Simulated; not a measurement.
# C7H12O2: one molecule under many settings

How do the results and run time of C7H12O2 respond when the settings are drawn wide?

Computed with an electronic-structure code, Gaussian basis. Level: the settings change from run to run.

### 1 The molecule

The geometry comes from an earlier relaxation with PBE0-D4 in a triple-zeta def2 set; it is a stationary point, not always the lowest conformer.

SMILES `C=CC(=O)OCCCC`, 21 atoms, charge 0, spin multiplicity 1.

Atoms are counted from 1 here; the program's logs count them from 0.

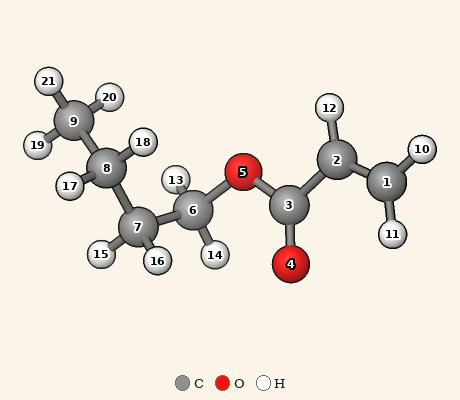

The geometry (carbon grey, oxygen red, hydrogen white); atoms are numbered from 1 in the order of the file.

### 2 B2GP-PLYP/cc-pVDZ

Contents of in.yaml:

```yaml
crystal:
  periodic: [false, false, false]
  atoms:
    - {symbol: C, position_ang: [2.033385, -2.141245, -2.702821]}
    - {symbol: C, position_ang: [1.820350, -1.115786, -1.890485]}
    - {symbol: C, position_ang: [0.449742, -0.608146, -1.662398]}
    - {symbol: O, position_ang: [-0.549554, -1.047376, -2.170485]}
    - {symbol: O, position_ang: [0.468735, 0.422822, -0.806789]}
    - {symbol: C, position_ang: [-0.799446, 1.003805, -0.478739]}
    - {symbol: C, position_ang: [-1.495631, 0.247665, 0.633482]}
    - {symbol: C, position_ang: [-0.681991, 0.108432, 1.913894]}
    - {symbol: C, position_ang: [-0.322762, 1.431729, 2.569394]}
    - {symbol: H, position_ang: [3.029968, -2.525929, -2.881995]}
    - {symbol: H, position_ang: [1.199857, -2.616539, -3.208329]}
    - {symbol: H, position_ang: [2.624380, -0.612710, -1.366072]}
    - {symbol: H, position_ang: [-0.562972, 2.026519, -0.183485]}
    - {symbol: H, position_ang: [-1.422206, 1.024198, -1.374433]}
    - {symbol: H, position_ang: [-2.431602, 0.778465, 0.845344]}
    - {symbol: H, position_ang: [-1.775942, -0.740298, 0.258880]}
    - {symbol: H, position_ang: [-1.255486, -0.501824, 2.618406]}
    - {symbol: H, position_ang: [0.231949, -0.454779, 1.700788]}
    - {symbol: H, position_ang: [-1.217010, 2.028584, 2.772995]}
    - {symbol: H, position_ang: [0.340010, 2.030571, 1.940063]}
    - {symbol: H, position_ang: [0.191624, 1.272540, 3.519585]}
basis:
  gaussian: {orbitals: cc-pVDZ}
hamiltonian: {xc: {name: B2GP-PLYP}}
```

Run with:

```bash
$ dft run in.yaml --threads 5 --pin off --events-out ev --progress --plain --max-ram 66560MiB --backend cpu
```

Standard output:

```text
Functional definition: B2GP-PLYP
  name "B2GP-PLYP"
  cite "Karton, Tarnopolsky, Lamère, Schatz & Martin, J. Phys. Chem. A 112, 12868 (2008) doi:10.1021/jp801805p"
  cite "Becke, Phys. Rev. A 38, 3098 (1988) doi:10.1103/PhysRevA.38.3098"
  cite "Lee, Yang & Parr, Phys. Rev. B 37, 785 (1988) doi:10.1103/PhysRevB.37.785"
  parameter a = 0.65
  parameter c = 0.36
  exchange = (1 - a)*b88_x + a*exact_x
  correlation = (1 - c)*lyp_c + c*(mp2_os + mp2_ss)
1690 factors; integrals over basis functions are off by at most 1.1e-3 eV
mean field evaluation 1: about -11512.4556 eV, gradient 5.5e1 eV
mean field evaluation 2: about -11512.7368 eV, gradient 5.5e1 eV
mean field evaluation 4: about -11519.1975 eV, gradient 8.9e0 eV
mean field evaluation 8: about -11519.3647 eV, gradient 7.2e-1 eV
mean field evaluation 16: about -11519.3661 eV, gradient 2.5e-4 eV
mean field -11519.36607871 eV, -423.3288952857 hartree, gradient 6.7e-6 eV, S^2 0.000000; 0 other end points of the search recorded, 0 dependent functions left out
9 core orbitals not correlated: weight in the atoms' cores, before any rotation towards them, 1.000 or more for the frozen orbitals, at most 0.000 for the correlated occupied ones
reference -11519.36622741 eV, -423.3289007504 hartree; 26, 26 occupied and 151, 151 virtual orbitals, 1690 factors
second order -41.79958526 eV of doubles, -0.00000000 eV of singles
Total energy: -11534.41407810 eV, -423.8818990636 hartree
```

Run time: 8 s. Hardware: 5 threads of AMD EPYC 7R13, shared host.

### 3 BCCD(T)/aug-cc-pVDZ

Options: 2 DIIS vectors.

Edit in.yaml of step 2 so:

```diff
@@ -25,3 +25,4 @@
 basis:
-  gaussian: {orbitals: cc-pVDZ}
-hamiltonian: {xc: {name: B2GP-PLYP}}
+  gaussian: {orbitals: aug-cc-pVDZ}
+hamiltonian: {xc: {name: HF}}
+correlation: {method: bccd_t, diis_vectors: 2}
```

Run with:

```bash
$ dft run in.yaml --threads 5 --pin off --events-out ev --progress --plain --max-ram 66560MiB --backend cuda --devices 0, --max-vram 37GiB
```

Standard output, shortened:

```text
Functional definition: HF
  name "HF"
  cite "Fock, Z. Phys. 61, 126 (1930) doi:10.1007/BF01340294"
  parent pbe
[...]
3112 factors; integrals over basis functions are off by at most 7.3e-4 eV
[...]
mean field -11478.84678179 eV, -421.8398385890 hartree, gradient 6.4e-6 eV, S^2 0.000000; 0 other end points of the search recorded, 0 dependent functions left out
9 core orbitals not correlated: weight in the atoms' cores, before any rotation towards them, 1.000 or more for the frozen orbitals, at most 0.000 for the correlated occupied ones
reference -11478.84678179 eV, -421.8398385890 hartree; 26, 26 occupied and 280, 280 virtual orbitals, 3112 factors
second order -37.73489500 eV of doubles, -0.00000000 eV of singles
cycle   1  -38.58459294 eV  change   -8.5e-1 eV  update   1.5e-1
[...]
cycle  12  -39.78709347 eV  change   -4.0e-6 eV  update   1.9e-5
perturbative correction -1.59507665 eV, -0.0586179857 hartree
Total energy: -11520.22895191 eV, -423.3606052910 hartree
```

Wall time 16 s (1 × H100 (card shared with other runs) with 5 threads of AMD EPYC 7R13, shared host).

### 4 SVWN5/def2-mTZVP

Edit in.yaml of step 3 so:

```diff
@@ -25,4 +25,3 @@
 basis:
-  gaussian: {orbitals: aug-cc-pVDZ}
-hamiltonian: {xc: {name: HF}}
-correlation: {method: bccd_t, diis_vectors: 2}
+  gaussian: {orbitals: def2-mTZVP}
+hamiltonian: {xc: {name: SVWN5}}
```

Run with:

```bash
$ dft run in.yaml --threads 5 --pin off --events-out ev --progress --plain --max-ram 66560MiB --backend cpu
```

Standard output:

```text
Functional definition: SVWN5
  name "SVWN5"
  cite "Dirac, Proc. Camb. Phil. Soc. 26, 376 (1930) doi:10.1017/S0305004100016108"
  cite "Slater, Phys. Rev. 81, 385 (1951) doi:10.1103/PhysRev.81.385"
  cite "Vosko, Wilk & Nusair, Can. J. Phys. 58, 1200 (1980) doi:10.1139/p80-159"
  exchange = slater_x
  correlation = vwn5_c
2120 factors; their error is unknown
mean field evaluation 1: about -11427.8390 eV, gradient 1.1e2 eV
mean field evaluation 2: about -11385.2978 eV, gradient 1.7e2 eV
mean field evaluation 4: about -11452.6579 eV, gradient 2.8e1 eV
mean field evaluation 8: about -11454.0264 eV, gradient 2.9e-1 eV
mean field evaluation 16: about -11453.9073 eV, gradient 3.4e-3 eV
mean field -11453.90726072 eV, -420.9233280942 hartree, gradient 7.8e-5 eV, S^2 0.000000; 0 other end points of the search recorded, 0 dependent functions left out
reference -11453.90731285 eV, -420.9233300100 hartree; 35, 35 occupied and 182, 182 virtual orbitals, 2120 factors
Total energy: -11453.90731285 eV, -420.9233300100 hartree
```

Wall time 3.2 s (5 threads of AMD EPYC 7R13, shared host).

### 5 BHLYP/x2c-TZVPPall

This run has D3(BJ) with three-body dispersion.

Edit in.yaml of step 4 so:

```diff
@@ -25,3 +25,4 @@
 basis:
-  gaussian: {orbitals: def2-mTZVP}
-hamiltonian: {xc: {name: SVWN5}}
+  gaussian: {orbitals: x2c-TZVPPall}
+hamiltonian: {xc: {name: BHLYP}, dispersion: d3bjatm}
+output: {forces: true}
```

Run with:

```bash
$ dft run in.yaml --threads 5 --pin off --events-out ev --progress --plain --max-ram 66560MiB --backend cuda --devices 0, --max-vram 37GiB
```

Standard output, shortened:

```text
Functional definition: BHLYP
  name "BHLYP"
  cite "Becke, J. Chem. Phys. 98, 1372 (1993) doi:10.1063/1.464304"
  cite "Becke, Phys. Rev. A 38, 3098 (1988) doi:10.1103/PhysRevA.38.3098"
  cite "Lee, Yang & Parr, Phys. Rev. B 37, 785 (1988) doi:10.1103/PhysRevB.37.785"
[...]
2609 factors; their error is unknown
[...]
mean field -11552.27869720 eV, -424.5384117062 hartree, gradient 9.3e-6 eV, S^2 0.000000; 0 other end points of the search recorded, 0 dependent functions left out
[...]
reference -11552.27894058 eV, -424.5384206505 hartree; 35, 35 occupied and 412, 412 virtual orbitals, 2609 factors
Total energy: -11552.88638165 eV, -424.5607436980 hartree
Relativity: scalar
Atom 0 at     2.033385    -2.141245    -2.702821 Å, force    -0.067880     0.161944     0.122240 eV/Å
Atom 1 at     1.820350    -1.115786    -1.890485 Å, force     0.211353    -0.254848    -0.179749 eV/Å
[...]
Atom 11 at     2.624380    -0.612710    -1.366072 Å, force    -0.296245    -0.172396    -0.182819 eV/Å
Atom 12 at    -0.562972     2.026519    -0.183485 Å, force    -0.078864    -0.349210    -0.101422 eV/Å
Atom 13 at    -1.422206     1.024198    -1.374433 Å, force     0.234896     0.001758     0.316813 eV/Å
Atom 14 at    -2.431602     0.778465     0.845344 Å, force     0.278161    -0.152488    -0.057470 eV/Å
Atom 15 at    -1.775942    -0.740298     0.258880 Å, force     0.097934     0.302283     0.122975 eV/Å
Atom 16 at    -1.255486    -0.501824     2.618406 Å, force     0.164502     0.189859    -0.204481 eV/Å
Atom 17 at     0.231949    -0.454779     1.700788 Å, force    -0.273162     0.181114     0.060017 eV/Å
Atom 18 at    -1.217010     2.028584     2.772995 Å, force     0.250748    -0.174461    -0.062052 eV/Å
Atom 19 at     0.340010     2.030571     1.940063 Å, force    -0.196843    -0.181465     0.178389 eV/Å
Atom 20 at     0.191624     1.272540     3.519585 Å, force    -0.150166     0.038358    -0.272181 eV/Å
Dipole moment:     0.248268     0.103947     0.203139 e Å
```

Wall time 10 s (1 × H100 (card shared with other runs) with 5 threads of AMD EPYC 7R13, shared host).

Largest force 1.016 eV/Å, dipole 1.62 D.

### 6 LC-wPBE/def2-SVP

Options: a point charge of -1.00 e beside it, high accuracy.

Edit in.yaml of step 5 so:

```diff
@@ -25,4 +25,5 @@
 basis:
-  gaussian: {orbitals: x2c-TZVPPall}
-hamiltonian: {xc: {name: BHLYP}, dispersion: d3bjatm}
+  gaussian: {orbitals: def2-SVP, point_charges: [{charge: -1.00, position_ang: [6.481, -0.510, 0.614]}]}
+hamiltonian: {xc: {name: LC-wPBE}}
+accuracy: high
 output: {forces: true}
```

Run with:

```bash
$ dft run in.yaml --threads 5 --pin off --events-out ev --progress --plain --max-ram 66560MiB --backend cpu
```

Standard output, shortened:

```text
Functional definition: LC-wPBE
  name "LC-wPBE"
  cite "Vydrov & Scuseria, J. Chem. Phys. 125, 234109 (2006) doi:10.1063/1.2409292"
  cite "Heyd & Scuseria, J. Chem. Phys. 120, 7274 (2004) doi:10.1063/1.1668634"
  cite "Ernzerhof & Perdew, J. Chem. Phys. 109, 3313 (1998) doi:10.1063/1.476928"
  cite "Perdew, Burke & Ernzerhof, Phys. Rev. Lett. 77, 3865 (1996) doi:10.1103/PhysRevLett.77.3865"
  parent pbe
[...]
4706 factors; integrals over basis functions are off by at most 6.1e-8 eV
983 factors; integrals over basis functions are off by at most 2.4e-9 eV
[...]
mean field -11533.42090832 eV, -423.8454007473 hartree, gradient 6.6e-8 eV, S^2 0.000000; 0 other end points of the search recorded, 0 dependent functions left out
[...]
reference -11533.42090832 eV, -423.8454007473 hartree; 35, 35 occupied and 151, 151 virtual orbitals, 4706 factors
[...]
Atom 11 at     2.624380    -0.612710    -1.366072 Å, force     0.298721     0.128070     0.191984 eV/Å
Atom 12 at    -0.562972     2.026519    -0.183485 Å, force     0.012778     0.255242     0.072676 eV/Å
Atom 13 at    -1.422206     1.024198    -1.374433 Å, force    -0.165031     0.000050    -0.231036 eV/Å
Atom 14 at    -2.431602     0.778465     0.845344 Å, force    -0.211942     0.090665     0.047884 eV/Å
Atom 15 at    -1.775942    -0.740298     0.258880 Å, force    -0.054686    -0.212985    -0.107037 eV/Å
Atom 16 at    -1.255486    -0.501824     2.618406 Å, force    -0.124811    -0.140423     0.158393 eV/Å
Atom 17 at     0.231949    -0.454779     1.700788 Å, force     0.186743    -0.089711    -0.050468 eV/Å
Atom 18 at    -1.217010     2.028584     2.772995 Å, force    -0.214378     0.139436     0.053356 eV/Å
Atom 19 at     0.340010     2.030571     1.940063 Å, force     0.171560     0.101579    -0.111822 eV/Å
Atom 20 at     0.191624     1.272540     3.519585 Å, force     0.132863    -0.030636     0.186880 eV/Å
Dipole moment:     0.417700     0.117488     0.228443 e Å
```

Run time: 20 s. Hardware: 5 threads of AMD EPYC 7R13, shared host; peak memory 1.4 GiB.

Largest force 0.585 eV/Å, dipole 2.36 D.

(Continued in part 2 of 2.)
